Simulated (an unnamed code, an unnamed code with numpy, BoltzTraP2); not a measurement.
# Carriers in CaAlSiH, part 2 of 3

Aim: where do the bands of CaAlSiH have their extrema, how heavy are electrons and holes, and what Seebeck coefficient follows?

unnamed code; DFT LDA, scalar-relativistic, plane waves, PAW.

So far, gap on the ground-state mesh (eV): step 2 (a first look on a coarse mesh) 0.261; step 3 (relaxing the structure) 0.128; step 4 (tight relaxation) 0.126. The relaxed cell has a = 4.090, c = 4.458 Å (conventional setting).

**5. Bands over the whole zone**

Transport needs the bands over the whole zone. They are solved at fixed density on 18×18×12 points, with empty bands.

The input, input.yaml:

```yaml
crystal:
  lattice:
    - [4.0897216077, 0.0, 0.0]
    - [-2.0448608039, 3.5418028067, 0.0]
    - [0.0, 0.0, 4.4577350886]
  atoms:
    - { symbol: Ca, position: [0.0, 0.0, 1.0070628392] }
    - { symbol: Al, position: [0.6666666667, 0.3333333333, 0.4641562028] }
    - { symbol: Si, position: [0.3333333333, 0.6666666667, 0.5659085718] }
    - { symbol: H, position: [0.6666666667, 0.3333333333, 0.0695723862] }
kpoints:
  mp_grid: { grid: [12, 12, 8] }
  band_path:
    path:
      - [[0.0, 0.0, 0.0], [0.5, 0.0, 0.0], [0.33333333, 0.33333333, 0.0], [0.0, 0.0, 0.0], [0.0, 0.0, 0.5], [0.5, 0.0, 0.5], [0.33333333, 0.33333333, 0.5], [0.0, 0.0, 0.5]]
      - [[0.5, 0.0, 0.5], [0.5, 0.0, 0.0]]
      - [[0.33333333, 0.33333333, 0.5], [0.33333333, 0.33333333, 0.0]]
    npoints: 8
hamiltonian:
  xc: lda
scf:
  occupations: { method: gaussian, width: 0.01 }
  n_extra_bands: 10
output:
  eigenvalues: true
  boltztrap: { nscf_kmesh: [18, 18, 12] }
checkpoint:
  read: start.run
  write: ck
  compress: false
  write_wavefunctions: false
  write_every: 100000
```

Command:

```bash
$ dft run input.yaml --threads 2 --pin off --max-ram 5120MiB --backend cpu --events-out ev --progress --plain --runs-dir out
```

Numbers of over 12 decimals in the logs are rounded to 6 here.

The program printed:

```text
[...]
Crystal: 4 atoms, lattice volume = 64.570 Å³
Basis set: ecut = 420 eV, 1263 PW (Γ)
Bands: 19, of which v1, the nominal top of the filled ones, is band 9 counted from 1 (8 counted from 0)
Symmetry: 6 space group operations
[...]
k-points: 131 of 1152 (time reversal used)
[...]
SCF iter   3: F=-2911.576568 eV  HF=-2911.576568 eV  |F-HF|=8.87e-11  |Δ(HF+E_count)|=  1.73e-10  Δρ=6.66e-7  dr2=1.53e-10  ethr=3.41e-12  ⟨swp⟩=1.0  Hψ=5502  notcnv=0
SCF 1 converged in 3 iterations: F = -2911.576568 eV  dr2 = 1.53e-10
[...]
NSCF: frozen V_eff on 75 k-points
[...]
SCF converged after 3 iterations
Free energy (F): -2911.576568 eV
[...]
Internal energy: -2911.576568 eV  (E = F + TS)
E sigma→0 (E₀):  -2911.576568 eV
Fermi energy:    7.673622 eV
[...]
--- Band table (eV; the first three rows and the last of 131) ---
  k-point 0: bands = [... 5 lower, 3.0152, 5.5948, 6.2532, 6.2532, 8.7850, 9.8840, 9.8840, 10.8751, ... 6 higher]
  k-point 1: bands = [... 5 lower, 2.5750, 5.9817, 6.3198, 6.3198, 8.9418, 9.4820, 9.4820, 11.0198, ... 6 higher]
  k-point 2: bands = [... 5 lower, 1.7367, 6.5002, 6.5002, 6.6888, 8.9824, 8.9824, 9.3572, 10.3755, ... 6 higher]
  k-point 130: bands = [... 5 lower, 1.1237, 2.5921, 3.7457, 5.3938, 8.8507, 11.1120, 11.5304, 11.7119, ... 6 higher]
```

It took 21 s on 2 threads of Arm Neoverse V2, shared host; peak memory 0.46 GiB.

The electronic bands at the labelled points (eV, zero at the Fermi level of the run; v1 is the highest filled band, c1 the lowest empty one):

```tsv
point	v4	v3	v2	v1	c1	c2	c3	c4
Γ	-4.66	-2.08	-1.42	-1.42	1.11	2.21	2.21	3.20
M	-7.28	-3.42	-2.32	-1.24	0.11	1.81	2.28	2.35
K	-7.35	-4.67	-2.66	-1.02	0.33	2.18	2.73	4.26
Γ	-4.66	-2.08	-1.42	-1.42	1.11	2.21	2.21	3.20
A	-7.00	-0.84	-0.84	-0.06	0.92	0.92	1.78	1.78
L	-6.31	-5.25	-2.55	-2.55	0.74	2.65	3.71	4.06
H	-6.55	-5.08	-3.93	-2.28	1.18	3.44	3.86	4.04
A	-7.00	-0.84	-0.84	-0.06	0.92	0.92	1.78	1.78
jump to L	-6.31	-5.25	-2.55	-2.55	0.74	2.65	3.71	4.06
M	-7.28	-3.42	-2.32	-1.24	0.11	1.81	2.28	2.35
jump to H	-6.55	-5.08	-3.93	-2.28	1.18	3.44	3.86	4.04
K	-7.35	-4.67	-2.66	-1.02	0.33	2.18	2.73	4.26
```

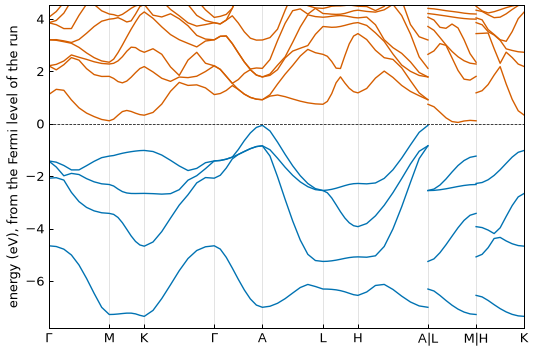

Electronic bands along the path; lines of filled and empty bands in two colours.

On this path the gap is indirect, 0.11 eV, with the valence top at A and the conduction bottom between L and M. The least direct gap is 0.98 eV.

**6. Locating the extrema**

An extremum need not lie on a mesh point. Small steps around each candidate give slope and curvature, and a Newton step moves towards the true extremum.

input.yaml, the sections that differ from step 5:

```yaml
kpoints:
  mp_grid: { grid: [12, 12, 8] }
output:
  eigenvalues: true
  eigenstates:
    kpoints:
      - [0.0, 0.444444444, 0.166666667]
      - [0.032075015, 0.428406937, 0.166666667]
      - [0.0, 0.472222222, 0.166666667]
      - [0.0, 0.444444444, 0.201627951]
      - [0.022680461, 0.452746069, 0.166666667]
      - [0.022680461, 0.413462359, 0.166666667]
      - [0.022680461, 0.433104214, 0.191388028]
      - [0.022680461, 0.433104214, 0.141945305]
      - [0.0, 0.464086299, 0.191388028]
      - [0.0, 0.464086299, 0.141945305]
      - [-0.032075015, 0.460481952, 0.166666667]
      - [0.0, 0.416666667, 0.166666667]
      - [0.0, 0.444444444, 0.131705382]
      - [-0.022680461, 0.43614282, 0.166666667]
      - [-0.022680461, 0.47542653, 0.166666667]
      - [-0.022680461, 0.455784675, 0.141945305]
      - [-0.022680461, 0.455784675, 0.191388028]
      - [0.0, 0.424802589, 0.141945305]
      - [0.0, 0.424802589, 0.191388028]
# crystal, hamiltonian, scf, checkpoint: as in step 5
```

The program printed:

```text
[...]
Crystal: 4 atoms, lattice volume = 64.570 Å³
Basis set: ecut = 420 eV, 1263 PW (Γ)
Bands: 19, of which v1, the nominal top of the filled ones, is band 9 counted from 1 (8 counted from 0)
Symmetry: 6 space group operations
[...]
k-points: 131 of 1152 (time reversal used)
[...]
SCF iter   3: F=-2911.576568 eV  HF=-2911.576568 eV  |F-HF|=8.87e-11  |Δ(HF+E_count)|=  1.73e-10  Δρ=6.66e-7  dr2=1.53e-10  ethr=3.41e-12  ⟨swp⟩=1.0  Hψ=5502  notcnv=0
SCF 1 converged in 3 iterations: F = -2911.576568 eV  dr2 = 1.53e-10
[...]
SCF converged after 3 iterations
Free energy (F): -2911.576568 eV
[...]
Internal energy: -2911.576568 eV  (E = F + TS)
E sigma→0 (E₀):  -2911.576568 eV
Fermi energy:    7.673622 eV
[...]
--- Band table (eV; the first three rows and the last of 131) ---
  k-point 0: bands = [... 5 lower, 3.0152, 5.5948, 6.2532, 6.2532, 8.7850, 9.8840, 9.8840, 10.8751, ... 6 higher]
  k-point 1: bands = [... 5 lower, 2.5750, 5.9817, 6.3198, 6.3198, 8.9418, 9.4820, 9.4820, 11.0198, ... 6 higher]
  k-point 2: bands = [... 5 lower, 1.7367, 6.5002, 6.5002, 6.6888, 8.9824, 8.9824, 9.3572, 10.3755, ... 6 higher]
  k-point 130: bands = [... 5 lower, 1.1237, 2.5921, 3.7457, 5.3938, 8.8507, 11.1120, 11.5304, 11.7119, ... 6 higher]
```

Run time: 6.7 s. Hardware: 2 threads; peak memory 0.44 GiB; 13 s of CPU time.

**7. Search between mesh points**

input.yaml, the sections that differ from step 6:

```yaml
output:
  eigenvalues: true
  eigenstates:
    kpoints:
      - [0.0, 0.453153721, 0.211467818]
      - [0.010691672, 0.447807885, 0.211467818]
      - [0.0, 0.46241298, 0.211467818]
      - [0.0, 0.453153721, 0.22312158]
      - [0.007560154, 0.455920929, 0.211467818]
      - [0.007560154, 0.442826359, 0.211467818]
      - [0.007560154, 0.449373644, 0.219708272]
      - [0.007560154, 0.449373644, 0.203227365]
      - [0.0, 0.459701006, 0.219708272]
      - [0.0, 0.459701006, 0.203227365]
      - [-0.010691672, 0.458499557, 0.211467818]
      - [0.0, 0.443894462, 0.211467818]
      - [0.0, 0.453153721, 0.199814057]
      - [-0.007560154, 0.450386513, 0.211467818]
      - [-0.007560154, 0.463481083, 0.211467818]
      - [-0.007560154, 0.456933798, 0.203227365]
      - [-0.007560154, 0.456933798, 0.219708272]
      - [0.0, 0.446606436, 0.203227365]
      - [0.0, 0.446606436, 0.219708272]
# crystal, kpoints, hamiltonian, scf, checkpoint: as in step 6
```

The program printed:

```text
[...]
Crystal: 4 atoms, lattice volume = 64.570 Å³
Basis set: ecut = 420 eV, 1263 PW (Γ)
Bands: 19, of which v1, the nominal top of the filled ones, is band 9 counted from 1 (8 counted from 0)
Symmetry: 6 space group operations
[...]
k-points: 131 of 1152 (time reversal used)
[...]
--- Band table (eV; the first three rows and the last of 131) ---
  k-point 0: bands = [... 5 lower, 3.0152, 5.5948, 6.2532, 6.2532, 8.7850, 9.8840, 9.8840, 10.8751, ... 6 higher]
  k-point 1: bands = [... 5 lower, 2.5750, 5.9817, 6.3198, 6.3198, 8.9418, 9.4820, 9.4820, 11.0198, ... 6 higher]
  k-point 2: bands = [... 5 lower, 1.7367, 6.5002, 6.5002, 6.6888, 8.9824, 8.9824, 9.3572, 10.3755, ... 6 higher]
  k-point 130: bands = [... 5 lower, 1.1237, 2.5921, 3.7457, 5.3938, 8.8507, 11.1120, 11.5304, 11.7119, ... 6 higher]
[key lines of the parts left out:]
SCF converged after 3 iterations
Free energy (F): -2911.576568 eV
Fermi energy:    7.673622 eV
```

The job ended after 6.7 s (2 threads; peak memory 0.44 GiB).

**8. Curvature at the band edges**

Central differences along 13 directions give the curvature at each extremum. Two step lengths are used, which the caption names.

input.yaml, the sections that differ from step 7:

```yaml
output:
  eigenvalues: true
  eigenstates:
    kpoints:
      - [0.0, 0.455024758, 0.202554042]
      - [0.005207195, 0.452421161, 0.202554042]
      - [0.0, 0.459534322, 0.202554042]
      - [0.0, 0.455024758, 0.208229807]
      - [0.003682043, 0.45637248, 0.202554042]
      - [0.003682043, 0.449994994, 0.202554042]
      - [0.003682043, 0.453183737, 0.206567414]
      - [0.003682043, 0.453183737, 0.198540671]
      [... 204 more points cut here ...]
# crystal, kpoints, hamiltonian, scf, checkpoint: as in step 7
```

The program printed:

```text
[...]
Crystal: 4 atoms, lattice volume = 64.570 Å³
Basis set: ecut = 420 eV, 1263 PW (Γ)
Bands: 19, of which v1, the nominal top of the filled ones, is band 9 counted from 1 (8 counted from 0)
Symmetry: 6 space group operations
[...]
k-points: 131 of 1152 (time reversal used)
[...]
SCF iter   3: F=-2911.576568 eV  HF=-2911.576568 eV  |F-HF|=8.87e-11  |Δ(HF+E_count)|=  1.73e-10  Δρ=6.66e-7  dr2=1.53e-10  ethr=3.41e-12  ⟨swp⟩=1.0  Hψ=5502  notcnv=0
SCF 1 converged in 3 iterations: F = -2911.576568 eV  dr2 = 1.53e-10
[...]
SCF converged after 3 iterations
Free energy (F): -2911.576568 eV
[...]
Internal energy: -2911.576568 eV  (E = F + TS)
E sigma→0 (E₀):  -2911.576568 eV
Fermi energy:    7.673622 eV
[...]
--- Band table (eV; the first three rows and the last of 131) ---
  k-point 0: bands = [... 5 lower, 3.0152, 5.5948, 6.2532, 6.2532, 8.7850, 9.8840, 9.8840, 10.8751, ... 6 higher]
  k-point 1: bands = [... 5 lower, 2.5750, 5.9817, 6.3198, 6.3198, 8.9418, 9.4820, 9.4820, 11.0198, ... 6 higher]
  k-point 2: bands = [... 5 lower, 1.7367, 6.5002, 6.5002, 6.6888, 8.9824, 8.9824, 9.3572, 10.3755, ... 6 higher]
  k-point 130: bands = [... 5 lower, 1.1237, 2.5921, 3.7457, 5.3938, 8.8507, 11.1120, 11.5304, 11.7119, ... 6 higher]
```

The job ended after 14 s (2 threads; peak memory 0.44 GiB; 28 s of CPU time).

This step gave:

| Quantity | Value |
| --- | --- |
| gap | 0.0614 eV |
| least direct gap at the extrema | 0.9775 eV |

Principal masses from central differences at 0.008 and 0.03 1/Å; none where several bands meet, where no mass tensor could be fitted or where the gap at the point is too small for a parabola. Band extrema:

```tsv
band	point	k1	k2	k3	valleys in the zone	degeneracy	E - E_VBM (eV)	direct gap there (eV)	m1 (m_e)	m2 (m_e)	m3 (m_e)	DOS mass of one valley (m_e)	conductivity mass (m_e)	non-parabolicity (1/eV)
conduction	(0,0.46,0.2)	0	0.455	0.2026	6	1	0.0614	1.536	0.122	0.438	0.527	0.305	0.243	-
conduction	M	0	-0.5	0	3	1	0.1731	1.347	0.231	0.525	4.47	0.816	0.465	-
conduction	K	0.3333	0.3333	0	2	1	0.3876	1.345	0.169	0.664	0.665	0.421	0.336	-
valence	A	0	0	-0.5	1	1	0	0.9775	0.18	0.18	0.359	0.227	0.216	-
```

Cartesian directions of the cell. Directional masses, by row:

```tsv
band	point	branch from the edge	offset from the edge (eV)	m along 100 (m_e)	m along 010 (m_e)	m along 001 (m_e)	m along 110 (m_e)	m along 101 (m_e)	m along 011 (m_e)	m along 111 (m_e)
conduction	(0,0.46,0.2)	1	0	0.122	0.508	0.453	0.197	0.193	0.446	0.237
conduction	M	1	0	0.232	0.842	1.11	0.363	0.379	0.524	0.37
conduction	K	1	0	0.664	0.665	0.169	0.664	0.269	0.27	0.336
valence	A	1	0	0.18	0.18	0.359	0.18	0.24	0.24	0.216
```

The refined gap is 0.061 eV, 65 meV under the value on the ground-state mesh, which misses an extremum.

**9. Boltzmann transport at constant relaxation time**

Boltzmann transport with one relaxation time: doping only moves the chemical potential, and τ drops out of the Seebeck and Hall coefficients.

This step: DFT LDA, scalar-relativistic, plane waves, PAW (unnamed code with numpy post-processing).

Numbers from this step:

- hole density-of-states mass at 300 K: 0.235 m_e, all valleys
- electron density-of-states mass at 300 K: 1.06 m_e, all valleys; rough where light
- gap used: 0.0614 eV

Rigid bands, constant relaxation time; rows that the mesh does not resolve are left out; y agrees with x. Transport, by row, the first 40 of 45 rows:

```tsv
T (K)	doping (cm^-3, + holes)	mu - E_VBM (eV)	S x (uV/K)	S z (uV/K)	sigma/tau x (1/(Ω m s))	sigma/tau z (1/(Ω m s))	kappa_e/tau x (W/(m K s))	kappa_e/tau z (W/(m K s))	S² sigma/tau x (W/(m K² s))	S² sigma/tau z (W/(m K² s))	R_H, B along z (cm³/C)	Lorenz number (1e-8 V²/K²)	conductivity mass (m_e)	minority/majority carriers	mean S with tau ~ 1/DOS (uV/K)
300	-1.00e21	0.3021	-43	-46.3	9.76e19	2.10e19	6.77e14	1.58e14	1.80e11	4.51e10	-0.004	2.33	0.391	2.40e-8	-28
300	-3.00e20	0.1831	-92.9	-70.2	3.42e19	8.77e18	2.24e14	5.84e13	2.95e11	4.32e10	-0.0135	2.19	0.329	8.00e-6	-42.2
300	-1.00e20	0.1202	-147.5	-123.2	1.24e19	3.90e18	8.19e13	2.25e13	2.71e11	5.92e10	-0.0399	2.15	0.294	2.70e-4	-78.6
300	-3.00e19	0.0724	-225.5	-203.3	3.92e18	1.33e18	2.77e13	8.48e12	1.99e11	5.51e10	-0.129	2.32	0.278	0.0056	-123.8
300	-1.00e19	0.0399	-278.1	-244.4	1.46e18	5.18e17	1.85e13	7.24e12	1.13e11	3.09e10	-0.308	4.31	-	0.054	-34.6
300	-3.00e18	0.0153	-226.8	-160.8	7.50e17	2.93e17	2.29e13	9.58e12	3.86e10	7.58e9	-0.268	10.3	-	0.31	99.8
300	-1.00e18	0.0046	-152.4	-77.9	6.37e17	2.67e17	2.48e13	9.99e12	1.48e10	1.62e9	0.0125	12.9	-	0.66	126
300	1.00e18	-0.0077	-46.1	18.7	6.09e17	2.76e17	2.43e13	9.29e12	1.29e9	96300000	0.46	12.9	-	0.65	132
300	3.00e18	-0.0207	45.2	86.2	6.73e17	3.25e17	2.11e13	7.87e12	1.38e9	2.42e9	0.755	9.97	-	0.27	123
300	3.00e19	-0.1242	82.6	80.9	3.25e18	1.62e18	2.27e13	1.11e13	2.22e10	1.06e10	0.205	2.32	0.313	6.90e-4	34.9
300	1.00e20	-0.2437	48.4	45.5	9.01e18	4.34e18	6.44e13	3.09e13	2.11e10	9.01e9	0.0602	2.38	0.378	2.00e-6	13.8
300	3.00e20	-0.4133	30.9	31.5	2.18e19	1.01e19	1.57e14	7.44e13	2.07e10	9.97e9	0.0196	2.42	0.474	9.60e-10	6
300	1.00e21	-0.6859	18.7	27.3	5.20e19	2.91e19	3.83e14	2.18e14	1.83e10	2.16e10	0.00527	2.46	0.635	7.60e-15	-1.1
600	-1.00e21	0.2928	-83.7	-100.2	9.49e19	2.22e19	1.19e15	3.59e14	6.64e11	2.23e11	-0.00398	2.16	0.399	3.40e-5	-51
600	-3.00e20	0.1588	-155.3	-141.8	3.22e19	8.00e18	3.86e14	1.16e14	7.77e11	1.61e11	-0.0134	2.05	0.351	0.0015	-84
600	-1.00e20	0.0788	-222.6	-193.1	1.17e19	3.24e18	1.80e14	6.05e13	5.81e11	1.21e11	-0.0371	2.63	0.323	0.019	-67.8
600	-3.00e19	0.0158	-236.6	-171	4.81e18	1.50e18	1.72e14	6.57e13	2.69e11	4.40e10	-0.0641	6.14	-	0.17	36.5
600	-1.00e19	-0.0167	-176.3	-87.1	3.41e18	1.21e18	1.96e14	7.16e13	1.06e11	9.16e9	-0.0306	9.64	-	0.5	75.6
600	-3.00e18	-0.031	-131.6	-40.9	3.12e18	1.18e18	2.02e14	7.09e13	5.40e10	1.97e9	0.00503	10.7	-	0.81	82.6
600	-1.00e18	-0.0353	-116.7	-27	3.06e18	1.18e18	2.02e14	7.02e13	4.17e10	8.61e8	0.0176	10.8	-	0.93	83.7
600	-1.00e17	-0.0373	-109.7	-20.8	3.04e18	1.18e18	2.02e14	6.98e13	3.66e10	5.11e8	0.0235	10.9	-	0.99	84.1
600	1.00e17	-0.0378	-108.1	-19.4	3.04e18	1.18e18	2.02e14	6.97e13	3.55e10	4.45e8	0.0248	10.9	-	0.99	84.2
600	1.00e18	-0.0398	-101	-13.2	3.02e18	1.18e18	2.02e14	6.93e13	3.08e10	2.07e8	0.0308	10.9	-	0.93	84.5
600	3.00e18	-0.0443	-84.9	0.3	2.99e18	1.19e18	2.01e14	6.81e13	2.15e10	104000	0.0444	10.9	-	0.8	84.8
600	1.00e19	-0.0609	-28.3	42.7	2.99e18	1.27e18	1.91e14	6.30e13	2.39e9	2.32e9	0.0893	10.2	-	0.47	83.4
600	3.00e19	-0.1086	74.8	101	3.75e18	1.76e18	1.44e14	4.92e13	2.10e10	1.80e10	0.133	6.08	-	0.11	68.1
600	1.00e20	-0.2278	90.9	89.5	8.74e18	4.18e18	1.36e14	6.25e13	7.22e10	3.35e10	0.0598	2.57	0.392	0.0036	32.6
600	3.00e20	-0.4015	60.5	64.8	2.12e19	1.00e19	3.02e14	1.52e14	7.79e10	4.21e10	0.0196	2.4	0.483	4.20e-5	12.1
600	1.00e21	-0.6752	40.7	58.9	5.16e19	2.95e19	7.87e14	4.90e14	8.57e10	1.02e11	0.00545	2.59	0.637	6.30e-8	-2.2
900	-1.00e21	0.2743	-117.5	-147.4	9.08e19	2.37e19	1.62e15	5.69e14	1.26e12	5.16e11	-0.00396	2.06	0.412	6.00e-4	-68.4
900	-3.00e20	0.1221	-193.3	-194.4	3.08e19	7.93e18	6.19e14	2.36e14	1.15e12	3.00e11	-0.0127	2.36	0.37	0.013	-74.3
900	-1.00e20	0.0269	-226.5	-188.4	1.29e19	3.64e18	5.12e14	2.14e14	6.60e11	1.29e11	-0.0252	4.68	-	0.11	3
900	-3.00e19	-0.0353	-177.5	-98.2	7.99e18	2.63e18	6.01e14	2.35e14	2.52e11	2.53e10	-0.0173	8.58	-	0.45	53.5
900	-1.00e19	-0.0589	-135.2	-48.6	7.14e18	2.53e18	6.25e14	2.33e14	1.31e11	5.97e9	-0.00404	9.81	-	0.76	62.4
900	-3.00e18	-0.0678	-116.8	-29.9	6.93e18	2.53e18	6.29e14	2.30e14	9.45e10	2.26e9	0.0022	10.1	-	0.92	64.3
900	-1.00e18	-0.0704	-111.2	-24.5	6.88e18	2.53e18	6.30e14	2.29e14	8.52e10	1.52e9	0.0041	10.1	-	0.97	64.8
900	-1.00e17	-0.0716	-108.7	-22.1	6.86e18	2.53e18	6.30e14	2.28e14	8.11e10	1.24e9	0.00497	10.2	-	1	64.9
900	1.00e17	-0.0718	-108.1	-21.6	6.86e18	2.53e18	6.30e14	2.28e14	8.02e10	1.18e9	0.00516	10.2	-	1	65
900	1.00e18	-0.073	-105.6	-19.2	6.84e18	2.53e18	6.30e14	2.28e14	7.62e10	9.31e8	0.00604	10.2	-	0.97	65.2
900	3.00e18	-0.0757	-99.8	-13.8	6.80e18	2.54e18	6.29e14	2.27e14	6.77e10	4.87e8	0.00802	10.2	-	0.92	65.5
```

Mean of the diagonal. Table of Seebeck coefficient by p-type doping:

```tsv
p-type doping (cm^-3)	300 K (μV/K)	600 K (μV/K)	900 K (μV/K)
1.0e17	-	-78.6	-79.3
1.0e18	-24.5	-71.8	-76.8
3.0e18	58.9	-56.5	-71.2
1.0e19	-	-4.6	-51.3
3.0e19	82.1	83.6	3.4
1.0e20	47.4	90.4	94.8
3.0e20	31.1	62	92.4
1.0e21	21.6	46.8	77
```

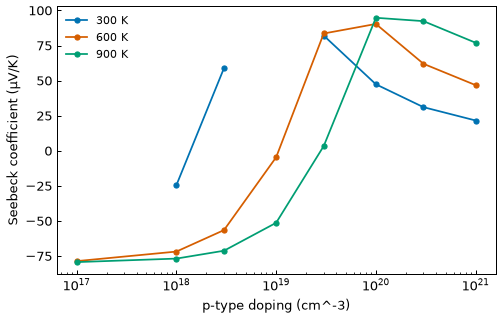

Seebeck coefficient against p-type doping.

The density of states has structure finer than the step of the table below, so its rows give means over 0.25 eV, whole bins alone (the curve runs from -1.5 to 1.56 eV). Peaks (eV: height): -1.160: 2.41, 1.460: 2.55.

Density of states against energy, zero at the valence-band maximum; means over each step:

```tsv
energy (eV)	density of states (states/eV/cell)
-1.25	2.17
-1.00	1.20
-0.75	0.306
-0.50	0.141
-0.25	0.0546
0.00	0.0278
0.25	0.374
0.50	0.752
0.75	1.09
1.00	1.30
1.25	1.72
```

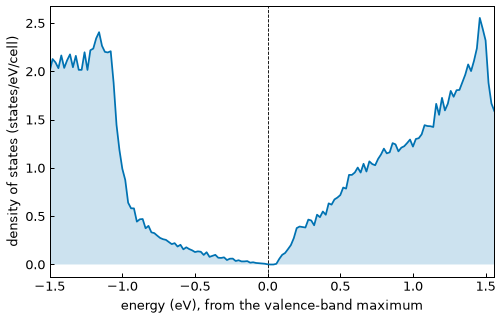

Density of states against energy.

The hot, lightly doped rows show conduction by both carriers. Its onset is set by the gap, which a semilocal level does not get right.

Settings: bands on 18×18×12 points, 2244 star functions (5 a point), sums on 90×90×72; no shift of the gap.

The thermal density-of-states mass of electrons, 1.1 mₑ, agrees with 1.0 mₑ from the curvature and the valley count.

(Continued in part 3 of 3.)

[Launcher and loader lines and one remark on files are left out of these logs.]

[Logs are printed without paths, hosts, clocks, repeated set-up lines and the standing remarks that a program may print on its own settings, such as how far it seeks lower states.]

[Hosts, paths, dates, database ids (printed as entryN), source tags and the programs' standing remarks are cut or masked in the printed files.]
